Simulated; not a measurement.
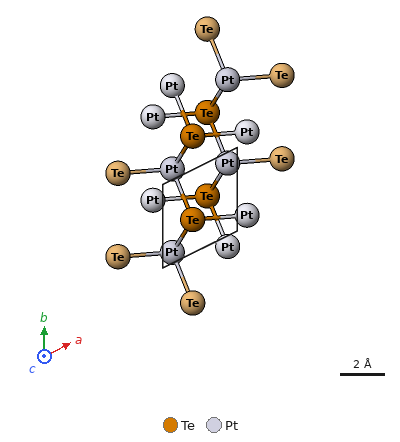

*The input geometry (ball-and-stick view of the reduced cell, repeated 1 × 2 × 1, along the c axis; neighbours outside the cell are drawn fainter). An atom can appear more than once, as a periodic image.*

# PtTe: single-point calculation

- system: PtTe (4 atoms in the cell)
- method: DFT PBEsol, scalar-relativistic, plane waves, PAW, no spin polarisation

The structure derives from an entry of the Crystallography Open Database. It belongs to a series of runs on one base structure; here: strain +0.0150 x Voigt [1, 0, 0, 0, 0, 0], atoms carried along. Figures and captions count atoms from 1; the log counts them from 0 in places.

Log
```
basis.fft_grid_basis auto: the FFT boxes are laid along the combinations [[1, -1, 0], [0, 1, 0], [0, -1, 1]] of the cell's own vectors, 4.023, 7.051 and 3.978 Å long. The dense box has 27×48×27 points. Along the cell's own vectors, as sized, it would have 48×48×48, 3.16 times as many. Of the 4 symmetry operations that the crystal satisfies within crystal.symmetry.tolerance (time reversal apart; of a slab, those that keep its plane) the dense box along the cell's own vectors carries 4, and the one as laid loses 2 of those. basis.fft_grid_basis: typed keeps the cell's own vectors: state it where this run's energies or levels are differenced outside the engine with another run's, or held beside a run that keeps those vectors. Those combinations have planes normal to reciprocal vector 3, as the cell's own vectors have. Each planar average written beside output.write_density, output.write_potential has a row for each plane of the box: 27. The volumetric files lie along those combinations, not along the cell's own vectors: a cube or XSF file states them, and fields.json those of NumPy files.
Engine: dft, aarch64-unknown-linux-gnu
Pseudopotentials: kind: paw
Pseudopotential: Te, paw, valence charge 16, recommended cutoff 420 eV (normal), Te.paw
Pseudopotential: Pt, paw, valence charge 18, recommended cutoff 420 eV (normal), Pt.paw
Functional definition: PBEsol
  exchange = pbesol_x
  correlation = pbesol_c
Crystal: 4 atoms, lattice volume = 91.963 Å³
Basis set: ecut = 420 eV, 1799 PW (Γ), FFT grids on a1−a2, a2, −a2+a3, exchange–correlation on 54×96×54 points (8 copies of the dense FFT grid, shifted against one another)
Bands: 41, of which v1, the nominal top of the filled ones, is band 34 counted from 1 (33 counted from 0)
Symmetry: 4 space group operations
Space group: C2/m (ITA 12), of the structure as read, at distance tolerance 4.5e-5 Å
k-points: 476 of 1728
Non-local potential: Te, projectors of the file, l = 0: 2, l = 1: 2, l = 2: 2, l = 3: 2
Non-local potential: Pt, projectors of the file, l = 0: 3, l = 1: 2, l = 2: 2, l = 3: 1
PAW form: soft (Blöchl's): semilocal exchange-correlation on the pseudo side does not see the compensation charge
PAW frozen core: Te, regenerated for the run's functional, and the local potential with it (the file was generated under x = pbe(κ = 0.804, μ = 0.2195149727645171), c = pbe(β = 0.06672455060314922))
PAW frozen core: Pt, regenerated for the run's functional, and the local potential with it (the file was generated under x = pbe(κ = 0.804, μ = 0.2195149727645171), c = pbe(β = 0.06672455060314922))
PAW one-centre angular grid: Te, 590 points (default); XC on 64 Gauss nodes
PAW one-centre angular grid: Pt, 590 points (default); XC on 64 Gauss nodes
Initial density: superposition of atomic densities (neutral atoms: chi_scale 0, normalization atom), corrected by the library's trained network
Initial wavefunctions: pseudopotential atomic-orbital guess
Functional: x = pbesol(κ = 0.804, μ = 0.12345679012345678), c = pbesol(β = 0.046)
SCF iter   1: F=—  HF=-38572.011496 eV  |F-HF|=—  |Δ(HF+E_count)|=         —  Δρ=4.84e-3  dr2=2.05e-2  ethr=1.77e-3  ⟨swp⟩=6.5  Hψ=77476  notcnv=0  defer=2
preconditioner: auto → LDOS  [metal: Δε(μ)=0.008 eV  Ē_g=8.658 eV  σ=0.150 eV  W_gap=0.03  n_scr=28 (ndim 8)  ℏωp=21.9 eV  f_vac=0.021  D(μ)=1.82/eV (n_scr^D=10)  β→1.0]
SCF iter   2: F=—  HF=-38572.011296 eV  |F-HF|=—  |Δ(HF+E_count)|=   2.00e-4  Δρ=3.32e-3  dr2=1.32e-2  ethr=3.02e-5  ⟨swp⟩=2.0  Hψ=36220  notcnv=0  defer=56
SCF iter   3: F=—  HF=-38572.007150 eV  |F-HF|=—  |Δ(HF+E_count)|=   4.15e-3  Δρ=7.94e-4  dr2=8.29e-4  ethr=1.94e-5  ⟨swp⟩=2.0  Hψ=31017  notcnv=0  defer=56
SCF iter   4: F=—  HF=-38572.006946 eV  |F-HF|=—  |Δ(HF+E_count)|=   2.04e-4  Δρ=1.55e-4  dr2=2.90e-5  ethr=1.22e-6  ⟨swp⟩=2.0  Hψ=29141  notcnv=0  defer=56
SCF iter   5: F=—  HF=-38572.006944 eV  |F-HF|=—  |Δ(HF+E_count)|=   1.90e-6  Δρ=4.51e-5  dr2=2.17e-6  ethr=4.26e-8  ⟨swp⟩=2.0  Hψ=31047  notcnv=0  defer=56
SCF iter   6: F=-38572.006943 eV  HF=-38572.006943 eV  |F-HF|=1.21e-8  |Δ(HF+E_count)|=   3.47e-7  Δρ=1.28e-5  dr2=8.47e-8  ethr=1.47e-10  ⟨swp⟩=12.9  Hψ=156303  notcnv=0
SCF 1 converged in 6 iterations: F = -38572.006943 eV  dr2 = 8.47e-8
  greatest PAW one-centre occupation: 1.000 electrons in one spin orbital (limit 2), on the Pt atom at site 3 (counted from 0), in its partial waves of l = 0
```

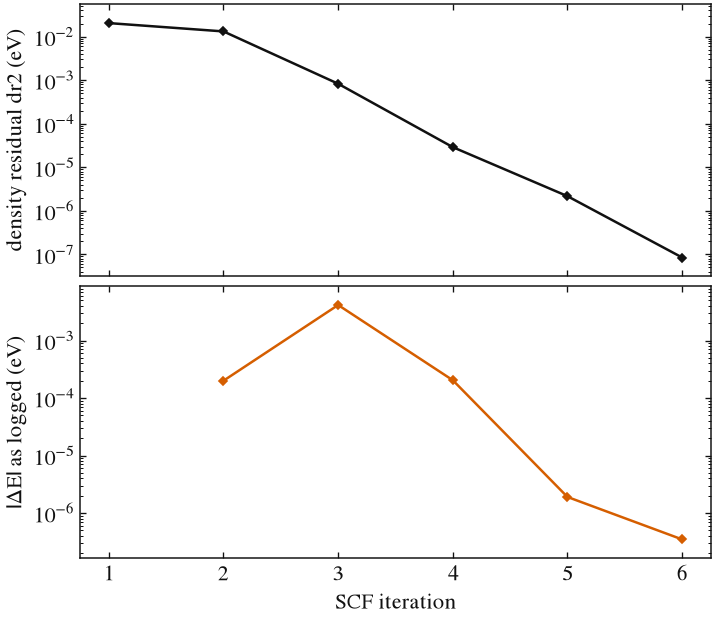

*Convergence of the self-consistent field: density residual dr2 and size of the energy change against the SCF iteration.*

The residual falls at every step.

```
SCF converged after 6 iterations
Free energy (F): -38572.006943 eV
Harris-Foulkes:  -38572.006943 eV  (|F-HF|=1.21e-8)
Internal energy: -38571.986415 eV  (E = F + TS)
E sigma→0 (E₀):  -38571.996679 eV
Entropy (-TS):   -0.020528 eV (-5.132 meV/atom)
Fermi energy:    14.092990 eV
--- Per-component energies (eV) ---
  E_band       = -952.150996
  E_kinetic    = 1640.133198
  E_local      = -7034.618808  (includes V_loc(G=0)·N_el)
  E_nonlocal   = -210.133751
  E_hartree    = 3406.100482
  E_xc         = -768.355845
  E_vxc        = -814.449781  (∫ρ·V_xc dr)
  E_paw        = -27803.592323  (= ΣΔE_a)
  E_vpaw       = -1345.280153  (= ΣTr[D̂ρ^β])
  E_aug_tail   = -0.000014  (compensation charges beyond the density's cutoff)
  E_ewald      = -7802.842946
  E_core_change = 1.323593  (= ΣΔE_core)
  E_smearing   = -0.020528  (= −TS)
  E_closure    = 0.000000  (closes the sum)
  Σ components = -38572.006943   (vs F -38572.006943, Δ=0.00e0)
--- Forces (eV/Å), atoms counted from 1 ---
  atom   1  Te     0.00000000    -0.11992592    -0.11172053
  atom   2  Te     0.00000000     0.11992592     0.11172053
  atom   3  Pt     0.00000000     0.04677431    -0.18154988
  atom   4  Pt     0.00000000    -0.04677431     0.18154988
  max |Σ_I F_I| component: 0.00e0 eV/Å
--- Stress (GPa, compression-positive) ---
       -3.640436       0.000000       0.000000
        0.000000      -1.521849      -0.791450
        0.000000      -0.791451      -1.853758
  P = ⅓ Tr σ = -2.3387 GPa (-23.387 kbar)
--- Band table (eV; the first three rows and the last of 476) ---
  k-point 0: bands = ["-84.2914", "-84.2716", "-38.6001", "-38.5943", "-38.4742", "-38.4730", "-38.4177", "-38.3232", "-23.1460", "-23.1455", "-23.1420", "-23.1419", "-23.1211", "-23.1199", "-23.1185", "-23.1179", "-23.1126", "-23.1107", "0.8677", "2.4034", "7.4006", "8.6946", "8.7257", "9.3337", "9.4172", "9.8467", "11.1117", "11.1270", "12.1732", "12.2023", "12.4006", "14.7282", "14.7916", "14.9506", "15.3477", "16.8702", "16.9426", "18.6628", "20.1620", "20.3285", "20.5088"]
  k-point 1: bands = ["-84.2911", "-84.2719", "-38.6003", "-38.5954", "-38.4793", "-38.4732", "-38.4114", "-38.3234", "-23.1458", "-23.1455", "-23.1420", "-23.1418", "-23.1212", "-23.1200", "-23.1187", "-23.1177", "-23.1124", "-23.1105", "0.9394", "2.4273", "7.4783", "8.7373", "8.7385", "9.3026", "9.4258", "9.8825", "10.9151", "10.9970", "12.1922", "12.1933", "12.4561", "13.9707", "14.6844", "15.2984", "15.8324", "16.3883", "16.6714", "18.9959", "19.9349", "20.3722", "20.5289"]
  k-point 2: bands = ["-84.2902", "-84.2728", "-38.6008", "-38.5984", "-38.4926", "-38.4707", "-38.3982", "-38.3240", "-23.1456", "-23.1453", "-23.1422", "-23.1412", "-23.1217", "-23.1201", "-23.1190", "-23.1172", "-23.1118", "-23.1100", "1.1447", "2.4986", "7.6738", "8.7341", "8.7897", "9.1114", "9.6827", "9.9263", "10.6601", "10.7368", "12.1282", "12.1701", "12.4508", "13.1456", "14.5764", "14.8146", "15.6010", "16.1957", "16.7110", "19.1618", "19.7264", "20.3409", "21.0161"]
  k-point 475: bands = ["-84.2914", "-84.2716", "-38.6001", "-38.5943", "-38.4742", "-38.4730", "-38.4177", "-38.3232", "-23.1461", "-23.1456", "-23.1420", "-23.1418", "-23.1216", "-23.1204", "-23.1181", "-23.1174", "-23.1132", "-23.1100", "1.4359", "1.5571", "8.7219", "8.7543", "8.7673", "9.2700", "9.3334", "9.3534", "11.1298", "11.1411", "12.1912", "12.2185", "12.4386", "12.5671", "15.2803", "15.3600", "15.9787", "16.0530", "17.5429", "18.5302", "18.8595", "20.7670", "20.9061"]
```

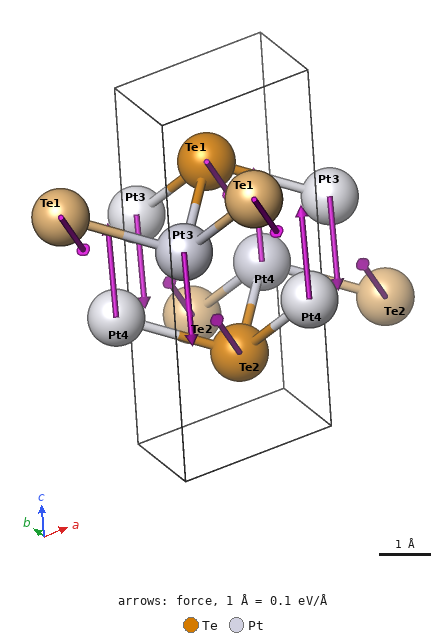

*Forces on the atoms as pink arrows (ball-and-stick view of the reduced cell, seen slightly off an axis; neighbours outside the cell are drawn fainter; atoms are numbered from 1 in the order of the input).*

The largest act on Pt3, Pt4 (0.19 eV/Å); Te1, Te2 (0.16 eV/Å). The geometry is not a stationary point of this energy.

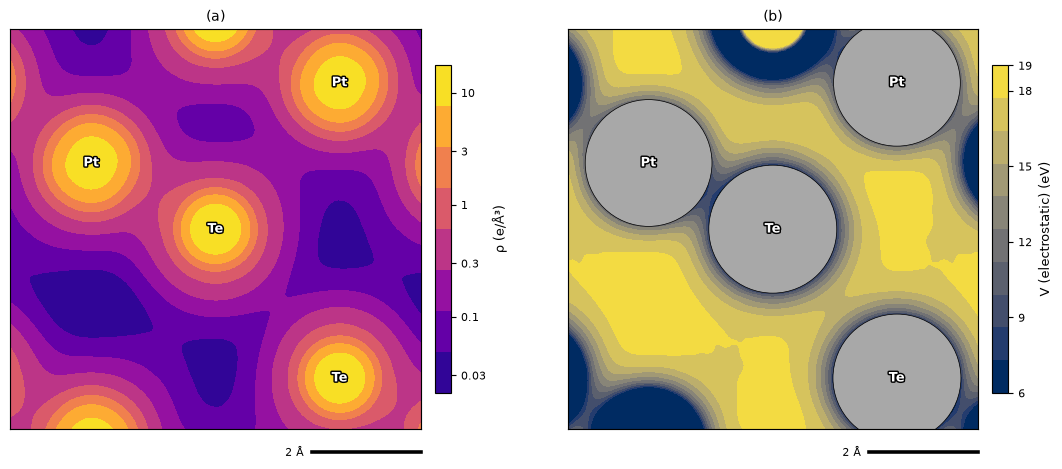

*(a) valence electron density; (b) electrostatic potential (local pseudopotential plus Hartree) felt by an electron on the (010) plane of the conventional cell. Grey discs, where drawn, cover atomic cores.*

Te–Pt (2.59 Å): ρ is about 0.56 e/Å³ halfway. Away from the nuclei the density in this plane falls to 0.02 e/Å³ at its lowest. Outside the cores the potential energy rises away from the atoms and is highest about 2.4 Å from the nearest atoms; outside the discs it spans about 12 eV, and its zero is arbitrary. The fields are those of the smooth PAW valence density.

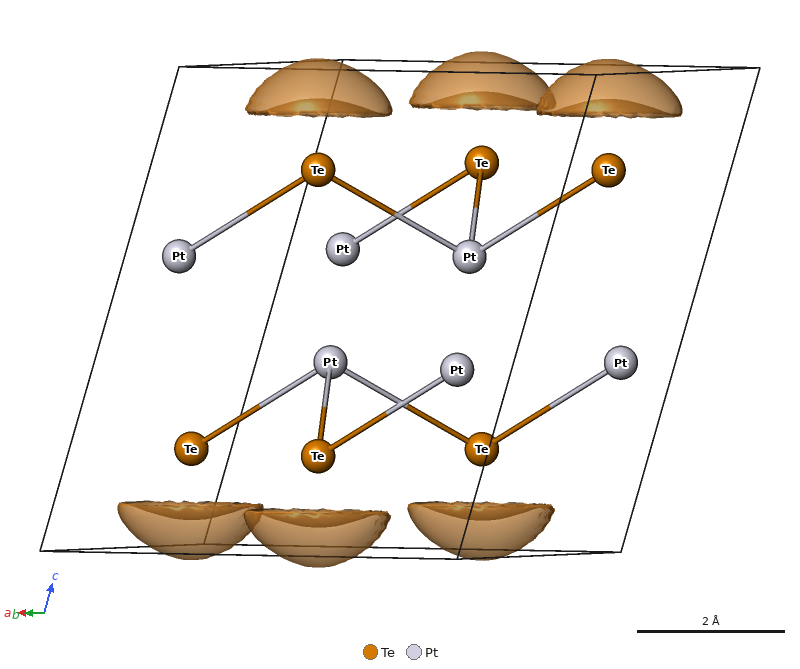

*Isosurface of the electron localisation function at 0.6 (orange), seen at an oblique angle. Core shells and regions of very low density are left out. Sticks mark near contacts. The outline is the cell set on symmetry axes.*

Values along the shortest contacts: Te–Pt (2.59 Å): the ELF is about 0.50 at the midpoint.

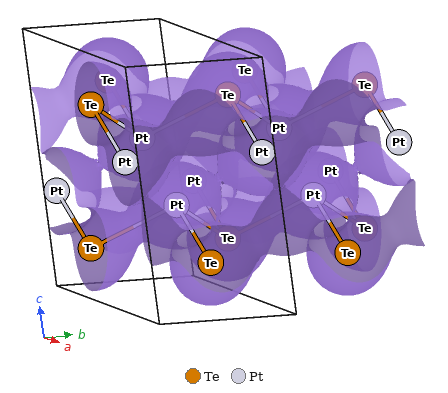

*Isosurface of the valence pseudo-density at 0.4 e/Å³ (purple), seen slightly off an axis. Sticks mark near contacts. The outline is the cell set on symmetry axes.*

At this value the density is joined into sheets; it holds about 85 % of the electrons treated as valence (semicore included). On the grid the lowest density along these lines, outside the cores, is 0.56 e/Å³ (Te–Pt, 2.59 Å).

The run was set up as follows.

The input
```yaml
crystal:
  lattice:
    - [2.0112896181, 1.1440577364, 6.6610305258]
    - [-2.0112896181, 1.1440577364, 6.6610305258]
    - [0.0, -2.2881154728, 6.6610305258]
  atoms:
    - { symbol: Te, position: [0.598, 0.598, 0.598] }
    - { symbol: Te, position: [0.402, 0.402, 0.402] }
    - { symbol: Pt, position: [0.8703333333, 0.8703333333, 0.8703333333] }
    - { symbol: Pt, position: [0.1296666667, 0.1296666667, 0.1296666667] }
basis:
  ecutwfc: 420
kpoints:
  mp_grid: { grid: [12, 12, 12] }
hamiltonian:
  xc: pbesol
scf:
  occupations: { method: gaussian, width: 0.15 }
output:
  forces: true
  stress: true
  eigenvalues: true
  write_density: true
  write_potential: true
  elf: true
  volumetric_format: npy
```

Command:
```bash
dft run input.yaml --threads 1 --pin off --max-ram 2560MiB --backend cpu --events-out ev --progress --plain --runs-dir out
```

Results in brief

| quantity | value |
| --- | --- |
| outcome | converged |
| space group (tolerance 0.01 Å) | C2/m (12) |
| electrons treated | 68 |
| free energy | −38572.0069 eV |
| Fermi energy | 14.093 eV |
| gap on the k-point mesh | none (metallic) |
| pressure | −2.34 GPa |
| largest force (length of the vector) | 0.187 eV/Å |
| hardware | 1 thread of Arm Neoverse N1, 24 GiB of memory available, shared host |
| wall time | 3.3 min |
| peak memory | 1.2 GiB |

Notes

Spin–orbit coupling is left out, which matters for Pt.
